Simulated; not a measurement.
## C9O: geometry relaxation (part 1 of 2)

C9O (slab, 10 atoms in the cell), computed with DFT PBE+D3(BJ), scalar-relativistic, plane waves, PAW, PAW set soft_1, no spin polarisation.

The structure derives from an entry of the Crystallography Open Database. The input holds or restrains some coordinates. Forces given for the steps count only the free coordinates. Figures and captions count atoms from 1; the log counts them from 0 in places.

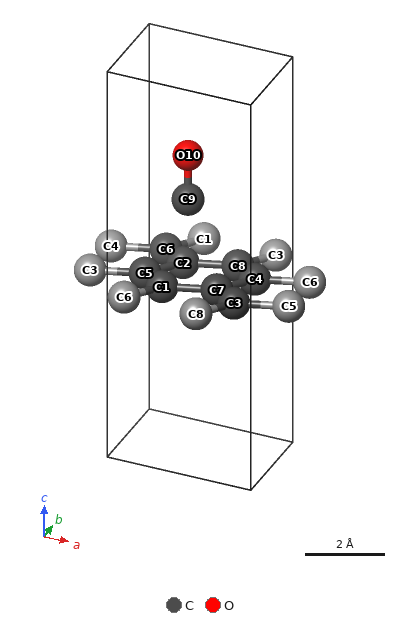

The input geometry (ball-and-stick view of the cell of the calculation, with the vacuum cut short, seen slightly off an axis; neighbours outside the cell are drawn fainter; atoms are numbered from 1 in the order of the input). An atom can appear more than once, as a periodic image. Near neighbours in the periodic cell (some may lie outside the picture): C has 3 C at 1.42 Å; C has 1 O at 1.15 Å; O has 1 C at 1.15 Å.

### The input
```yaml
crystal:
  lattice:
    - [4.9313048819, 0.0, 0.0]
    - [-2.4656524409, 4.2706353015, 0.0]
    - [0.0, 0.0, 16.6500331942]
  atoms:
    - { symbol: C, position: [0.3333333333, 0.1666666667, 0.2402417549] }
    - { symbol: C, position: [0.3333333333, 0.6666666667, 0.2402417549] }
    - { symbol: C, position: [0.8333333333, 0.1666666667, 0.2402417549] }
    - { symbol: C, position: [0.8333333333, 0.6666666667, 0.2402417549] }
    - { symbol: C, position: [0.1666666667, 0.3333333333, 0.2402397613] }
    - { symbol: C, position: [0.1666666667, 0.8333333333, 0.2402397613] }
    - { symbol: C, position: [0.6666666667, 0.3333333333, 0.2402397613] }
    - { symbol: C, position: [0.6666666667, 0.8333333333, 0.2402397613] }
    - { symbol: C, position: [0.4166666667, 0.5, 0.3567580392] }
    - { symbol: O, position: [0.4166666667, 0.5, 0.4258269705] }
basis:
  ecutwfc: 420
kpoints:
  mp_grid: { grid: [6, 6, 1] }
hamiltonian:
  xc: pbe
  pseudopotentials: { kind: paw, paw: { folder: soft_1 } }
  dispersion: d3bj
scf:
  occupations: { method: gaussian, width: 0.1 }
output:
  forces: true
  eigenvalues: true
relax:
  adjacent_minimum: "off"
  f_tol: 0.025
  max_steps: 16
  constraints: [{ sites: [0, 1, 2, 3, 4, 5, 6, 7] }, { sites: [8, 9], fix: xy }]
efield:
  axis: 3
  dipole_correction: true
  ramp_width: 0.04
```

Machine: 1 thread of Arm Neoverse V1, 24 GiB of memory available, shared host.

Launched with:
```bash
dft run input.yaml --threads 1 --pin off --max-ram 3072MiB --backend cpu --events-out ev --progress --plain --runs-dir out
```

### What the program printed
```
Warning: the atoms were moved onto the symmetric positions of the space group found under crystal.symmetry.tolerance 1.0e-5 (fractional; no operation is sought that the atoms, as they stand in a round, miss by more than twice it, and no atom is moved by as much as it), and the run uses the moved positions. Before a round's move an operation carried an atom to 3.32e-5 Å from where it should land, the largest such distance. Atom 0 (counting from 0) moved farthest, by 1.66e-5 Å; the longest move in fractions of the cell, of whichever atom, is 0.09 of the tolerance, in 1 round. To run the atoms as typed, lower crystal.symmetry.tolerance until the operations that they miss are no longer found, or set crystal.symmetry.detect: false (a key that needs symmetry detection or time reversal refuses this as the deck is read). The positions used, in the order of the run's atom list: position: [0.3333333333499999, 0.1666666667, 0.2402407581]; position: [0.33333333335000004, 0.6666666667, 0.2402407581]; position: [0.8333333333499999, 0.1666666667, 0.2402407581]; position: [0.8333333333499999, 0.6666666667, 0.2402407581]; position: [0.16666666665000002, 0.3333333333, 0.2402407581]; position: [0.16666666665000002, 0.8333333333, 0.2402407581]; position: [0.6666666666500001, 0.3333333333, 0.2402407581]; position: [0.66666666665, 0.8333333333, 0.2402407581]; position: [0.4166666667, 0.5, 0.3567580392]; position: [0.4166666667, 0.5, 0.4258269705]; The lattice was moved too: crystal.lattice keeps the space group found at crystal.symmetry.tolerance 1.0e-5 only nearly: the operation that it misses by the most changes a squared length by the fraction 2.34e-11. The run uses the lattice that is a stretch of the typed one, with no rotation, onto the one that keeps every operation to a double's rounding (on a very oblique basis the stretch itself rounds by more); the deck's lattice vector that moved farthest moved by 2.89e-11 Å. To run the lattice as typed, set crystal.symmetry.detect: false, as for the atoms. crystal.lattice made exact, in Å and degrees: [[4.9313048819, -2.886753577968946e-11, 0.0], [-2.465652440925, 4.270635301514433, 0.0], [0.0, 0.0, 16.6500331942]]. Pasted over the deck's crystal.lattice, beside positions in fractional coordinates, it runs the same cell (given as lengths and angles, that cell in the form's own orientation, a rigid turn of the misfit's size from the one run here, for which a checkpoint.post_process_only pass over this run's state can be refused: where this run relaxes nothing, give such a pass this deck's own crystal.lattice, as typed; behind a relaxation, as crystal.lattice, the state's own cell, identity.cell in its checkpoint.json), and a matrix so pasted ends this notice, except on a very skew basis of the lattice, where the rounding of the pasted numbers themselves can read as a misfit: the cell is then moved again, and that move is told again. The lattice as run is in this notice's lattice.as_run_ang field (Run.prep()["deck_notices"] in Python, the deck_notice line of an events file, deck_notices of dft run --dry-run=json, or deck_notices in record.json in the deck's checkpoint.write directory).
Engine: dft, aarch64-unknown-linux-gnu
Pseudopotentials: kind: paw
Pseudopotential: C, paw, valence charge 4, recommended cutoff 420 eV (normal), [file]
Pseudopotential: O, paw, valence charge 6, recommended cutoff 420 eV (normal), [file]
Functional definition: PBE
  parameter kappa = 0.804
  parameter beta = 0.06672455060314922
  exchange = pbe_x(kappa = kappa, mu = beta*pi^2/3)
  correlation = pbe_c(beta = beta)
Crystal: 10 atoms, lattice volume = 350.646 Å³
Basis set: ecut = 420 eV, 6877 PW (Γ), exchange–correlation on 72×72×240 points (8 copies of the dense FFT grid, shifted against one another)
Bands: 31, of which v1, the nominal top of the filled ones, is band 21 counted from 1 (20 counted from 0)
Symmetry: 2 space group operations
Space group: Cm (ITA 8), of the structure as read, at distance tolerance 7.1e-5 Å
k-points: 13 of 36 (time reversal used)
Non-local potential: C, projectors of the file, l = 0: 2, l = 1: 2, l = 2: 1
Non-local potential: O, projectors of the file, l = 0: 2, l = 1: 2, l = 2: 1
PAW form: soft (Blöchl's): semilocal exchange-correlation on the pseudo side does not see the compensation charge
PAW one-centre angular grid: C, 110 points (default); XC on 64 Gauss nodes
PAW one-centre angular grid: O, 110 points (default); XC on 64 Gauss nodes
Initial density: superposition of atomic densities (neutral atoms: chi_scale 0, normalization atom)
Initial wavefunctions: pseudopotential atomic-orbital guess
Functional: x = pbe(κ = 0.804, μ = 0.2195149727645171), c = pbe(β = 0.06672455060314922)
SCF iter   1: F=—  HF=-2828.624497 eV  |F-HF|=—  |Δ(HF+E_count)|=         —  Δρ=6.54e-2  dr2=1.28e1  ethr=3.10e-3  p=0.000 e·Å  D=8.42e-8 V/Å  ΔV_dip=-0.00 eV  dr2_dipole=3.48e-3  V_vac-E_F(+/−)=8.34/8.34 eV  ⟨swp⟩=8.8  Hψ=2393  notcnv=0  defer=4
efield: sawtooth ramp at fractional position 0.8130 (placed from the atoms, in the widest stretch of the axis that holds none; the zero of the levels goes with the place), width 0.0400; the density the first Hamiltonian is built on has a dipole p = 0.000 e·Å; the dipole correction subtracts the counter field D = 8.42e-8 V/Å, which shifts the + side's vacuum level by -0.00 eV against the − side's; the planar-averaged density in the ramp window peaks in size at 5.4e-7 e/Å³
preconditioner: auto → Resta (q_TF=auto, 1.916 Å⁻¹)  ε∞=1.7  [insulator: Δε(μ)=0.291 eV  Ē_g=14.863 eV  σ=0.100 eV  W_gap=0.96  n_scr=52 (ndim 8)  ℏωp=12.5 eV  f_vac=0.667  D(μ)=0.15/eV (n_scr^D=0)  ε∞_Penn≈1.7  vacuum switching on, ρ_ref=1.6e-2 e/Å³]
SCF iter   2: F=—  HF=-2824.192635 eV  |F-HF|=—  |Δ(HF+E_count)|=    4.43e0  Δρ=3.01e-2  dr2=2.46e0  ethr=3.10e-3  p=-0.061 e·Å  D=-3.16e-2 V/Å  ΔV_dip=0.53 eV  dr2_dipole=6.14e-3  V_vac-E_F(+/−)=6.64/6.11 eV  ⟨swp⟩=3.8  Hψ=1026  notcnv=0  defer=69
preconditioner: auto → LDOS  [insulator: Δε(μ)=0.201 eV  Ē_g=14.048 eV  σ=0.100 eV  W_gap=0.85  n_scr=52 (ndim 8)  ℏωp=12.5 eV  f_vac=0.679  D(μ)=0.46/eV (n_scr^D=2)  ε∞_Penn≈1.8  β→1.0]
SCF iter   3: F=—  HF=-2824.996429 eV  |F-HF|=—  |Δ(HF+E_count)|=   8.04e-1  Δρ=4.30e-2  dr2=6.60e0  ethr=3.10e-3  p=0.010 e·Å  D=5.13e-3 V/Å  ΔV_dip=-0.09 eV  dr2_dipole=1.14e-1  V_vac-E_F(+/−)=4.16/4.25 eV  ⟨swp⟩=3.8  Hψ=1008  notcnv=0  defer=43  recentre
SCF iter   4: F=—  HF=-2823.425275 eV  |F-HF|=—  |Δ(HF+E_count)|=    1.57e0  Δρ=2.91e-3  dr2=1.96e-2  ethr=3.10e-3  p=-0.099 e·Å  D=-5.13e-2 V/Å  ΔV_dip=0.85 eV  dr2_dipole=8.86e-4  V_vac-E_F(+/−)=5.42/4.56 eV  ⟨swp⟩=3.2  Hψ=930  notcnv=0  defer=46
SCF iter   5: F=—  HF=-2823.425210 eV  |F-HF|=—  |Δ(HF+E_count)|=   6.52e-5  Δρ=1.39e-3  dr2=1.05e-2  ethr=4.67e-5  p=-0.135 e·Å  D=-6.95e-2 V/Å  ΔV_dip=1.16 eV  dr2_dipole=8.46e-4  V_vac-E_F(+/−)=5.72/4.57 eV  ⟨swp⟩=2.4  Hψ=881  notcnv=0  defer=46
SCF iter   6: F=—  HF=-2823.423007 eV  |F-HF|=—  |Δ(HF+E_count)|=   2.20e-3  Δρ=5.74e-4  dr2=1.65e-3  ethr=2.51e-5  p=-0.122 e·Å  D=-6.27e-2 V/Å  ΔV_dip=1.04 eV  dr2_dipole=4.24e-5  V_vac-E_F(+/−)=5.62/4.57 eV  ⟨swp⟩=2.0  Hψ=418  notcnv=0  defer=45
SCF iter   7: F=—  HF=-2823.422645 eV  |F-HF|=—  |Δ(HF+E_count)|=   3.61e-4  Δρ=1.69e-4  dr2=1.35e-4  ethr=3.92e-6  p=-0.120 e·Å  D=-6.19e-2 V/Å  ΔV_dip=1.03 eV  dr2_dipole=1.10e-5  V_vac-E_F(+/−)=5.59/4.56 eV  ⟨swp⟩=2.1  Hψ=487  notcnv=0  defer=45
SCF iter   8: F=-2823.422622 eV  HF=-2823.422622 eV  |F-HF|=6.97e-7  |Δ(HF+E_count)|=   2.32e-5  Δρ=1.98e-5  dr2=1.41e-6  ethr=3.72e-8  p=-0.118 e·Å  D=-6.11e-2 V/Å  ΔV_dip=1.02 eV  dr2_dipole=7.57e-8  V_vac-E_F(+/−)=5.58/4.56 eV  ⟨swp⟩=18.5  Hψ=2967  notcnv=0
SCF 1 converged in 8 iterations: F = -2823.422622 eV  dr2 = 1.41e-6
  greatest PAW one-centre occupation: 0.891 electrons in one spin orbital (limit 2), on the O atom at site 9 (counted from 0), in its partial waves of l = 0
relax step   1: F+E_penalty+E_count = -2823.42262160 eV  Δ(F+E_penalty+E_count) = +0.000e0 eV  max|allowed force component| = 4.563e0 eV/Å  Δτ_max = 0.0000 Å  (8 SCF iters, dr2 threshold 1.56e-5 eV, accepted)
Initial density: handed on by an earlier stage of this run
Initial wavefunctions: those handed on with the density
iter 1 solved again at ethr=6.97e-4 eV; its pass at ethr=3.10e-3 eV (dr2=2.93e-1 eV) is discarded
SCF iter   1: F=—  HF=-2824.133895 eV  |F-HF|=—  |Δ(HF+E_count)|=         —  Δρ=1.80e-2  dr2=2.99e-1  ethr=6.97e-4  p=-0.118 e·Å  D=-6.11e-2 V/Å  ΔV_dip=1.02 eV  dr2_dipole=2.36e-4  V_vac-E_F(+/−)=5.51/4.50 eV  ⟨swp⟩=1.2  Hψ=1831  notcnv=0  defer=36
efield: sawtooth ramp at fractional position 0.8130 (handed on by an earlier solve), width 0.0400; the density the first Hamiltonian is built on has a dipole p = -0.118 e·Å; the dipole correction subtracts the counter field D = -6.11e-2 V/Å, which shifts the + side's vacuum level by +1.02 eV against the − side's; the planar-averaged density in the ramp window peaks in size at 4.7e-7 e/Å³
preconditioner: auto → LDOS  [insulator: Δε(μ)=0.100 eV  Ē_g=13.377 eV  σ=0.100 eV  W_gap=0.52  n_scr=52 (ndim 8)  ℏωp=12.5 eV  f_vac=0.687  D(μ)=0.97/eV (n_scr^D=2)  ε∞_Penn≈1.9  β→1.0]
SCF iter   2: F=—  HF=-2824.174928 eV  |F-HF|=—  |Δ(HF+E_count)|=   4.10e-2  Δρ=1.03e-2  dr2=3.46e-1  ethr=6.97e-4  p=-0.099 e·Å  D=-5.12e-2 V/Å  ΔV_dip=0.85 eV  dr2_dipole=4.87e-3  V_vac-E_F(+/−)=5.34/4.48 eV  ⟨swp⟩=2.0  Hψ=708  notcnv=0  defer=36
SCF iter   3: F=—  HF=-2824.141920 eV  |F-HF|=—  |Δ(HF+E_count)|=   3.30e-2  Δρ=7.15e-3  dr2=1.81e-1  ethr=6.97e-4  p=-0.067 e·Å  D=-3.46e-2 V/Å  ΔV_dip=0.58 eV  dr2_dipole=3.81e-3  V_vac-E_F(+/−)=5.04/4.46 eV  ⟨swp⟩=2.2  Hψ=780  notcnv=0  defer=47
SCF iter   4: F=—  HF=-2824.111321 eV  |F-HF|=—  |Δ(HF+E_count)|=   3.06e-2  Δρ=3.09e-3  dr2=3.26e-2  ethr=4.30e-4  p=-0.079 e·Å  D=-4.09e-2 V/Å  ΔV_dip=0.68 eV  dr2_dipole=5.86e-4  V_vac-E_F(+/−)=5.15/4.47 eV  ⟨swp⟩=2.0  Hψ=484  notcnv=0  defer=52
SCF iter   5: F=—  HF=-2824.104610 eV  |F-HF|=—  |Δ(HF+E_count)|=   6.71e-3  Δρ=7.28e-4  dr2=1.97e-3  ethr=7.76e-5  p=-0.084 e·Å  D=-4.33e-2 V/Å  ΔV_dip=0.72 eV  dr2_dipole=5.14e-5  V_vac-E_F(+/−)=5.19/4.47 eV  ⟨swp⟩=2.0  Hψ=578  notcnv=0  defer=52
SCF iter   6: F=—  HF=-2824.104241 eV  |F-HF|=—  |Δ(HF+E_count)|=   3.70e-4  Δρ=8.03e-5  dr2=2.05e-5  ethr=4.70e-6  p=-0.086 e·Å  D=-4.44e-2 V/Å  ΔV_dip=0.74 eV  dr2_dipole=1.26e-6  V_vac-E_F(+/−)=5.21/4.47 eV  ⟨swp⟩=2.0  Hψ=659  notcnv=0  defer=49
SCF iter   7: F=-2824.104237 eV  HF=-2824.104237 eV  |F-HF|=1.55e-8  |Δ(HF+E_count)|=   3.27e-6  Δρ=1.49e-5  dr2=5.44e-7  ethr=4.89e-8  p=-0.087 e·Å  D=-4.47e-2 V/Å  ΔV_dip=0.74 eV  dr2_dipole=1.15e-8  V_vac-E_F(+/−)=5.21/4.47 eV  ⟨swp⟩=15.5  Hψ=2152  notcnv=0
SCF 2 converged in 7 iterations: F = -2824.104237 eV  dr2 = 5.44e-7
[... from here on the iterations of each SCF are left out, up to the last one ...]
relax step   2: F+E_penalty+E_count = -2824.10423744 eV  Δ(F+E_penalty+E_count) = -6.816e-1 eV  max|allowed force component| = 1.888e0 eV/Å  Δτ_max = 0.1969 Å  (7 SCF iters, dr2 threshold 1.00e-4 eV, accepted)
efield: sawtooth ramp at fractional position 0.8130 (handed on by an earlier solve), width 0.0400; the density the first Hamiltonian is built on has a dipole p = -0.087 e·Å; the dipole correction subtracts the counter field D = -4.47e-2 V/Å, which shifts the + side's vacuum level by +0.74 eV against the − side's; the planar-averaged density in the ramp window peaks in size at 5.3e-7 e/Å³
preconditioner: auto → LDOS  [metal: Δε(μ)=0.051 eV  Ē_g=13.280 eV  σ=0.100 eV  W_gap=0.28  n_scr=52 (ndim 8)  ℏωp=12.5 eV  f_vac=0.681  D(μ)=1.18/eV (n_scr^D=4)  β→1.0]
SCF 3 converged in 6 iterations: F = -2824.514871 eV  dr2 = 2.98e-6
relax step   3: F+E_penalty+E_count = -2824.51487139 eV  Δ(F+E_penalty+E_count) = -4.106e-1 eV  max|allowed force component| = 8.097e-1 eV/Å  Δτ_max = 0.1950 Å  (6 SCF iters, dr2 threshold 1.00e-4 eV, accepted)
efield: sawtooth ramp at fractional position 0.8130 (handed on by an earlier solve), width 0.0400; the density the first Hamiltonian is built on has a dipole p = -0.059 e·Å; the dipole correction subtracts the counter field D = -3.05e-2 V/Å, which shifts the + side's vacuum level by +0.51 eV against the − side's; the planar-averaged density in the ramp window peaks in size at 3.7e-7 e/Å³
preconditioner: auto → LDOS  [metal: Δε(μ)=0.027 eV  Ē_g=13.189 eV  σ=0.100 eV  W_gap=0.15  n_scr=52 (ndim 8)  ℏωp=12.5 eV  f_vac=0.675  D(μ)=1.23/eV (n_scr^D=4)  β→1.0]
SCF 4 converged in 6 iterations: F = -2824.750986 eV  dr2 = 6.45e-6
relax step   4: F+E_penalty+E_count = -2824.75098583 eV  Δ(F+E_penalty+E_count) = -2.361e-1 eV  max|allowed force component| = 5.114e-1 eV/Å  Δτ_max = 0.1948 Å  (6 SCF iters, dr2 threshold 1.00e-4 eV, accepted)
efield: sawtooth ramp at fractional position 0.8130 (handed on by an earlier solve), width 0.0400; the density the first Hamiltonian is built on has a dipole p = -0.036 e·Å; the dipole correction subtracts the counter field D = -1.87e-2 V/Å, which shifts the + side's vacuum level by +0.31 eV against the − side's; the planar-averaged density in the ramp window peaks in size at 5.4e-7 e/Å³
preconditioner: auto → LDOS  [metal: Δε(μ)=0.014 eV  Ē_g=13.128 eV  σ=0.100 eV  W_gap=0.08  n_scr=52 (ndim 8)  ℏωp=12.5 eV  f_vac=0.669  D(μ)=1.25/eV (n_scr^D=4)  β→1.0]
SCF 5 converged in 6 iterations: F = -2824.879036 eV  dr2 = 1.46e-5
relax step   5: F+E_penalty+E_count = -2824.87903595 eV  Δ(F+E_penalty+E_count) = -1.281e-1 eV  max|allowed force component| = 6.897e-1 eV/Å  Δτ_max = 0.2000 Å  (6 SCF iters, dr2 threshold 4.81e-5 eV, accepted)
efield: sawtooth ramp at fractional position 0.8130 (handed on by an earlier solve), width 0.0400; the density the first Hamiltonian is built on has a dipole p = -0.012 e·Å; the dipole correction subtracts the counter field D = -6.39e-3 V/Å, which shifts the + side's vacuum level by +0.11 eV against the − side's; the planar-averaged density in the ramp window peaks in size at 4.9e-7 e/Å³
preconditioner: auto → LDOS  [metal: Δε(μ)=0.008 eV  Ē_g=13.044 eV  σ=0.100 eV  W_gap=0.04  n_scr=52 (ndim 8)  ℏωp=12.5 eV  f_vac=0.665  D(μ)=1.25/eV (n_scr^D=4)  β→1.0]
SCF 6 converged in 6 iterations: F = -2824.941431 eV  dr2 = 8.90e-6
relax step   6: F+E_penalty+E_count = -2824.94143068 eV  Δ(F+E_penalty+E_count) = -6.239e-2 eV  max|allowed force component| = 3.014e-1 eV/Å  Δτ_max = 0.2000 Å  (6 SCF iters, dr2 threshold 1.00e-4 eV, accepted)
efield: sawtooth ramp at fractional position 0.8130 (handed on by an earlier solve), width 0.0400; the density the first Hamiltonian is built on has a dipole p = 0.000 e·Å; the dipole correction subtracts the counter field D = 1.40e-4 V/Å, which shifts the + side's vacuum level by -0.00 eV against the − side's; the planar-averaged density in the ramp window peaks in size at 4.0e-7 e/Å³
preconditioner: auto → LDOS  [metal: Δε(μ)=0.004 eV  Ē_g=13.003 eV  σ=0.100 eV  W_gap=0.02  n_scr=52 (ndim 8)  ℏωp=12.5 eV  f_vac=0.660  D(μ)=1.25/eV (n_scr^D=4)  β→1.0]
SCF 7 converged in 7 iterations: F = -2824.965972 eV  dr2 = 7.38e-7
relax step   7: F+E_penalty+E_count = -2824.96597202 eV  Δ(F+E_penalty+E_count) = -2.454e-2 eV  max|allowed force component| = 4.984e-2 eV/Å  Δτ_max = 0.2000 Å  (7 SCF iters, dr2 threshold 1.74e-5 eV, accepted)
efield: sawtooth ramp at fractional position 0.8130 (handed on by an earlier solve), width 0.0400; the density the first Hamiltonian is built on has a dipole p = 0.014 e·Å; the dipole correction subtracts the counter field D = 7.11e-3 V/Å, which shifts the + side's vacuum level by -0.12 eV against the − side's; the planar-averaged density in the ramp window peaks in size at 4.4e-7 e/Å³
preconditioner: auto → LDOS  [metal: Δε(μ)=0.003 eV  Ē_g=12.956 eV  σ=0.100 eV  W_gap=0.02  n_scr=52 (ndim 8)  ℏωp=12.5 eV  f_vac=0.659  D(μ)=1.25/eV (n_scr^D=4)  β→1.0]
SCF 8 converged in 7 iterations: F = -2824.969610 eV  dr2 = 1.01e-8
relax step   8: F+E_penalty+E_count = -2824.96960997 eV  Δ(F+E_penalty+E_count) = -3.638e-3 eV  max|allowed force component| = 1.132e-2 eV/Å  Δτ_max = 0.0929 Å  (7 SCF iters, accepted)
```

Run time: the PBE+D3(BJ) relaxation behind this (10 atoms in its input) took 2.3 min of wall time on one thread of Arm Neoverse V1. The machine was shared with other jobs. The program was a development build.
